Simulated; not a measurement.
# Zone-centre vibrations of RbH

RbH, cubic, space group Fm3̄m (No. 225), with a = 5.786 Å. Zone-centre modes computed with LDA by linear response (a plane-wave cutoff of 1007 eV and 8 × 8 × 8 k-points). Each line is drawn with a width of 8 cm⁻¹, chosen for the plot; the lines are those of transverse modes, and the longitudinal ones of polar modes lie higher.

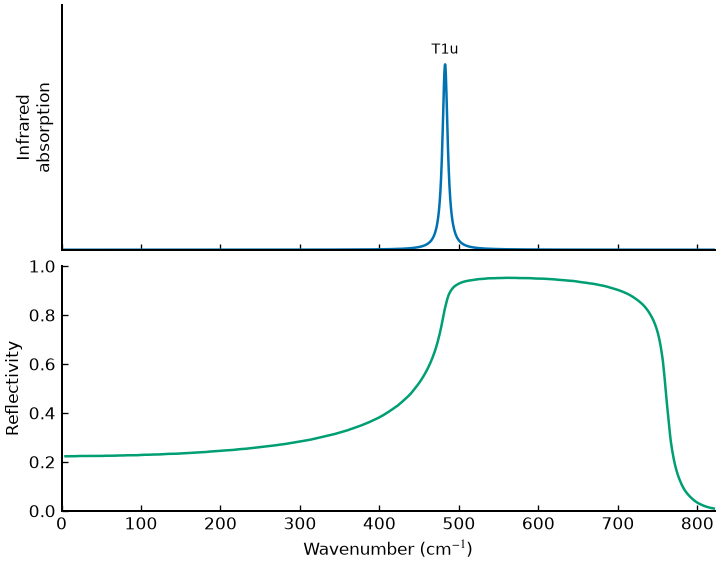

With two atoms in the primitive cell there are 3 optical modes. The two transverse ones lie at 482.6 cm⁻¹; the longitudinal one is lifted by its electric field. The vibrations raise the dielectric constant from 3.14 (electrons alone) to 7.79. By the Lyddane–Sachs–Teller relation the longitudinal partner of the single infrared mode then lies at 760 cm⁻¹. More than 80 % of the light is reflected from about 480 to 740 cm⁻¹: the reststrahlen band. The reflectivity treats each mode as an oscillator whose damping is assumed to be 2 % of its frequency.

Run time: 14 s on 4 threads of Arm Neoverse V1, shared host (DFPT phonons, LDA, RbH, 2 atoms, k-mesh 8×8×8, cutoff 1006.8 eV).
